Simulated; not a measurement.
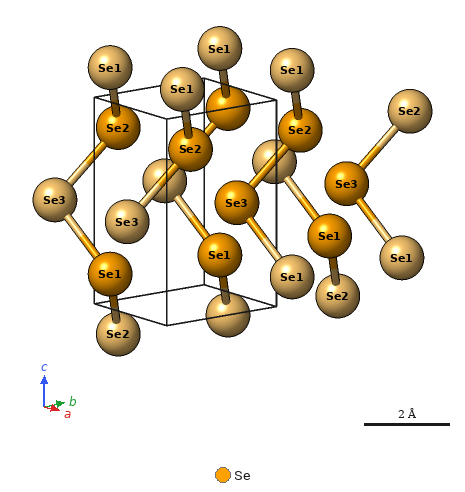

Figure 1. The structure (ball-and-stick view of the cell of the calculation, repeated 1 × 2 × 1, seen slightly off an axis; neighbours outside the cell are drawn fainter; atoms are numbered from 1 in the order of the input). Near neighbours in the crystal (not all of them lie inside the picture): Se has 2 Se at 2.32 Å.

## Run report: Se, single-point calculation

- system: Se (3 atoms in the cell)
- method: DFT PBE+D3(BJ), scalar-relativistic, plane waves, PAW, no spin polarisation

The structure derives from an entry of the Crystallography Open Database. Figures and captions count atoms from 1; the log counts them from 0 in places.

Input
```yaml
crystal:
  lattice:
    - [4.35517, 0.0, 0.0]
    - [-2.177585, 3.7716878578, 0.0]
    - [0.0, 0.0, 4.94945]
  atoms:
    - { symbol: Se, position: [0.217, 0.0, 0.1666666667] }
    - { symbol: Se, position: [0.0, 0.217, 0.8333333333] }
    - { symbol: Se, position: [0.783, 0.783, 0.5] }
basis:
  ecutwfc: 420
kpoints:
  mp_grid: { grid: [6, 6, 4] }
hamiltonian:
  xc: pbe
  dispersion: d3bj
scf:
  occupations: { method: gaussian, width: 0.1 }
output:
  forces: true
  stress: true
  eigenvalues: true
```

Machine: 2 threads of Arm Neoverse N1, 24 GiB of memory available, shared host.

Launched with:
```bash
dft run input.yaml --threads 2 --pin off --max-ram 5120MiB --backend cpu --events-out ev --progress --plain --runs-dir out
```

Log
```
Engine: dft, aarch64-unknown-linux-gnu
Pseudopotentials: kind: paw
Pseudopotential: Se, paw, valence charge 16, recommended cutoff 420 eV (normal), Se.paw
Functional definition: PBE
  parameter kappa = 0.804
  parameter beta = 0.06672455060314922
  exchange = pbe_x(kappa = kappa, mu = beta*pi^2/3)
  correlation = pbe_c(beta = beta)
Crystal: 3 atoms, lattice volume = 81.301 Å³
Basis set: ecut = 420 eV, 1583 PW (Γ), exchange–correlation on 60×60×72 points (8 copies of the dense FFT grid, shifted against one another)
Bands: 29, of which v1, the nominal top of the filled ones, is band 24 counted from 1 (23 counted from 0)
Symmetry: 6 space group operations
Space group: P3221 (ITA 154), of the structure as read, at distance tolerance 4.3e-5 Å
k-points: 24 of 144 (time reversal used)
Non-local potential: Se, projectors of the file, l = 0: 2, l = 1: 2, l = 2: 3, l = 3: 1
PAW form: soft (Blöchl's): semilocal exchange-correlation on the pseudo side does not see the compensation charge
PAW one-centre angular grid: Se, 590 points (default); XC on 64 Gauss nodes
Initial density: superposition of atomic densities (neutral atoms: chi_scale 0, normalization atom), corrected by the library's trained network
Initial wavefunctions: pseudopotential atomic-orbital guess
Functional: x = pbe(κ = 0.804, μ = 0.2195149727645171), c = pbe(β = 0.06672455060314922)
SCF iter   1: F=—  HF=-16408.053476 eV  |F-HF|=—  |Δ(HF+E_count)|=         —  Δρ=1.38e-3  dr2=8.90e-4  ethr=1.77e-3  ⟨swp⟩=5.5  Hψ=2851  notcnv=0
preconditioner: auto → Resta (q_TF=auto, 2.499 Å⁻¹)  ε∞=3.7  [insulator: Δε(μ)=0.978 eV  Ē_g=10.644 eV  σ=0.100 eV  W_gap=1.00  n_scr=20 (ndim 8)  ℏωp=17.5 eV  f_vac=0.102  D(μ)=0.00/eV (n_scr^D=0)  ε∞_Penn≈3.7]
SCF iter   2: F=—  HF=-16408.053884 eV  |F-HF|=—  |Δ(HF+E_count)|=   4.08e-4  Δρ=8.23e-4  dr2=3.04e-4  ethr=1.86e-6  ⟨swp⟩=2.0  Hψ=1464  notcnv=0
SCF iter   3: F=—  HF=-16408.054255 eV  |F-HF|=—  |Δ(HF+E_count)|=   3.71e-4  Δρ=2.87e-4  dr2=4.66e-5  ethr=6.32e-7  ⟨swp⟩=3.0  Hψ=1249  notcnv=0
SCF iter   4: F=—  HF=-16408.054324 eV  |F-HF|=—  |Δ(HF+E_count)|=   6.90e-5  Δρ=6.28e-5  dr2=2.03e-6  ethr=9.71e-8  ⟨swp⟩=2.0  Hψ=889  notcnv=0
SCF iter   5: F=—  HF=-16408.054326 eV  |F-HF|=—  |Δ(HF+E_count)|=   1.82e-6  Δρ=1.39e-5  dr2=1.62e-7  ethr=4.23e-9  ⟨swp⟩=2.0  Hψ=1249  notcnv=0
SCF iter   6: F=-16408.054326 eV  HF=-16408.054326 eV  |F-HF|=1.60e-8  |Δ(HF+E_count)|=   3.51e-7  Δρ=4.57e-6  dr2=1.96e-8  ethr=2.08e-10  ⟨swp⟩=7.1  Hψ=2824  notcnv=0
SCF 1 converged in 6 iterations: F = -16408.054326 eV  dr2 = 1.96e-8
  greatest PAW one-centre occupation: 1.000 electrons in one spin orbital (limit 2), on the Se atom at site 0 (counted from 0), in its partial waves of l = 2
```

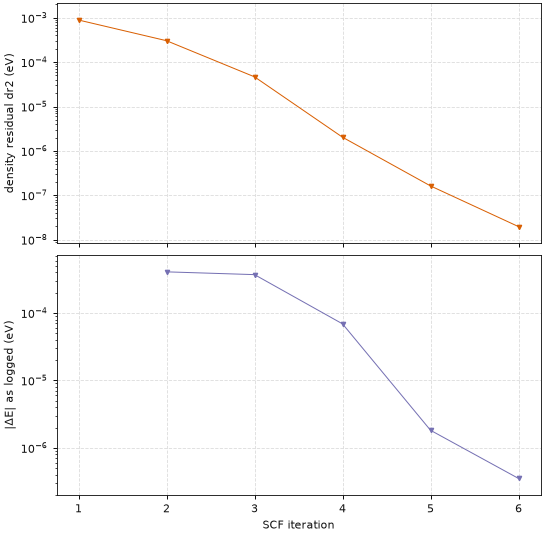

Figure 2. Convergence of the self-consistent field: density residual dr2 and size of the energy change against the SCF iteration. The residual falls at every step.

```
SCF converged after 6 iterations
Free energy (F): -16408.054326 eV
Harris-Foulkes:  -16408.054326 eV  (|F-HF|=1.60e-8)
Internal energy: -16408.054326 eV  (E = F + TS)
E sigma→0 (E₀):  -16408.054326 eV
Fermi energy:    7.489953 eV
--- Per-component energies (eV) ---
  E_band       = -1223.906371
  E_kinetic    = 354.261284
  E_local      = -7804.880106  (includes V_loc(G=0)·N_el)
  E_nonlocal   = -1783.530179
  E_hartree    = 3825.131413
  E_xc         = -312.001366
  E_vxc        = -293.541536  (∫ρ·V_xc dr)
  E_paw        = -5735.542604  (= ΣΔE_a)
  E_vpaw       = 653.517674  (= ΣTr[D̂ρ^β])
  E_aug_tail   = -0.001808  (compensation charges beyond the density's cutoff)
  E_ewald      = -4950.539803
  E_disp       = -0.951156  (pairwise vdW)
  E_smearing   = -0.000000  (= −TS)
  E_closure    = 0.000000  (closes the sum)
  Σ components = -16408.054326   (vs F -16408.054326, Δ=0.00e0)
--- Forces (eV/Å), atoms counted from 1 ---
  atom   1  Se     1.15991627    -0.00000000     0.00000000
  atom   2  Se    -0.57995814     1.00451696    -0.00000000
  atom   3  Se    -0.57995814    -1.00451696     0.00000000
  max |Σ_I F_I| component: 2.22e-16 eV/Å
--- Stress (GPa, compression-positive) ---
        2.475161       0.000000      -0.000000
        0.000000       2.475161      -0.000000
       -0.000000      -0.000000       5.402850
  P = ⅓ Tr σ = 3.4511 GPa (34.511 kbar)
--- Band table (eV; the first three rows and the last of 24) ---
  k-point 0: bands = ["-41.3064", "-41.3064", "-41.2606", "-41.2498", "-41.2498", "-41.1938", "-41.0800", "-41.0731", "-41.0731", "-41.0206", "-41.0206", "-41.0163", "-40.9974", "-40.9654", "-40.9654", "-9.1520", "-4.8464", "-4.8464", "2.9957", "2.9957", "3.2034", "4.8092", "4.8092", "6.5862", "9.0504", "9.0504", "9.4346", "13.0124", "13.4017"]
  k-point 1: bands = ["-41.3218", "-41.2867", "-41.2629", "-41.2568", "-41.2381", "-41.2020", "-41.0797", "-41.0765", "-41.0697", "-41.0225", "-41.0186", "-41.0165", "-40.9931", "-40.9732", "-40.9609", "-8.8474", "-6.5627", "-3.1782", "2.2882", "3.3384", "3.3397", "5.0135", "5.2657", "6.1289", "8.6024", "8.6363", "8.9584", "13.7470", "14.1881"]
  k-point 2: bands = ["-41.3274", "-41.2709", "-41.2709", "-41.2591", "-41.2205", "-41.2205", "-41.0786", "-41.0786", "-41.0683", "-41.0234", "-41.0172", "-41.0172", "-40.9833", "-40.9833", "-40.9595", "-7.9569", "-7.9569", "-2.3554", "1.7698", "3.4999", "3.4999", "5.4281", "5.4281", "5.7756", "8.2782", "8.4195", "8.4195", "13.1378", "14.3966"]
  k-point 23: bands = ["-41.3274", "-41.2706", "-41.2706", "-41.2590", "-41.2205", "-41.2205", "-41.0787", "-41.0787", "-41.0682", "-41.0238", "-41.0170", "-41.0170", "-40.9842", "-40.9842", "-40.9581", "-7.5746", "-7.5746", "-3.4704", "0.9945", "1.9747", "1.9747", "5.8164", "6.7746", "6.7746", "7.9779", "9.9522", "9.9522", "13.5171", "14.7709"]
```

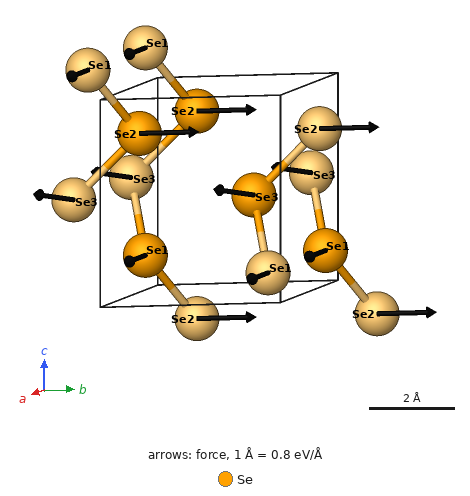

Figure 3. Forces on the atoms as black arrows (ball-and-stick view of the cell of the calculation, seen slightly off an axis; neighbours outside the cell are drawn fainter; atoms are numbered from 1 in the order of the input). The largest act on all 3 Se atoms (1.16 eV/Å). The geometry is not a stationary point of this energy.

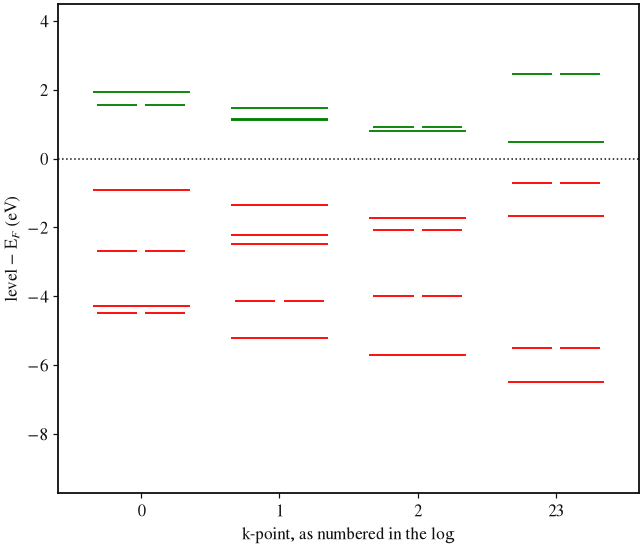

Figure 4. Kohn–Sham levels near the Fermi level (dotted) at the few k-points that the log prints; levels within 0.02 eV of each other stand side by side. Among these points the highest filled and lowest empty levels are 1.20 eV apart; the gap on the full mesh, 0.98 eV, has an edge at a point that isn't printed.

Key numbers

| quantity | value |
| --- | --- |
| outcome | converged |
| space group (tolerance 0.01 Å) | P3₂21 (154) |
| electrons treated | 48 |
| free energy | −16408.0543 eV |
| Fermi energy | 7.490 eV |
| gap on the k-point mesh | 0.98 eV |
| pressure | 3.45 GPa |
| largest force (length of the vector) | 1.160 eV/Å |
| wall time | 5 s (CPU time 9.1 s) |
| peak memory | 0.31 GiB |
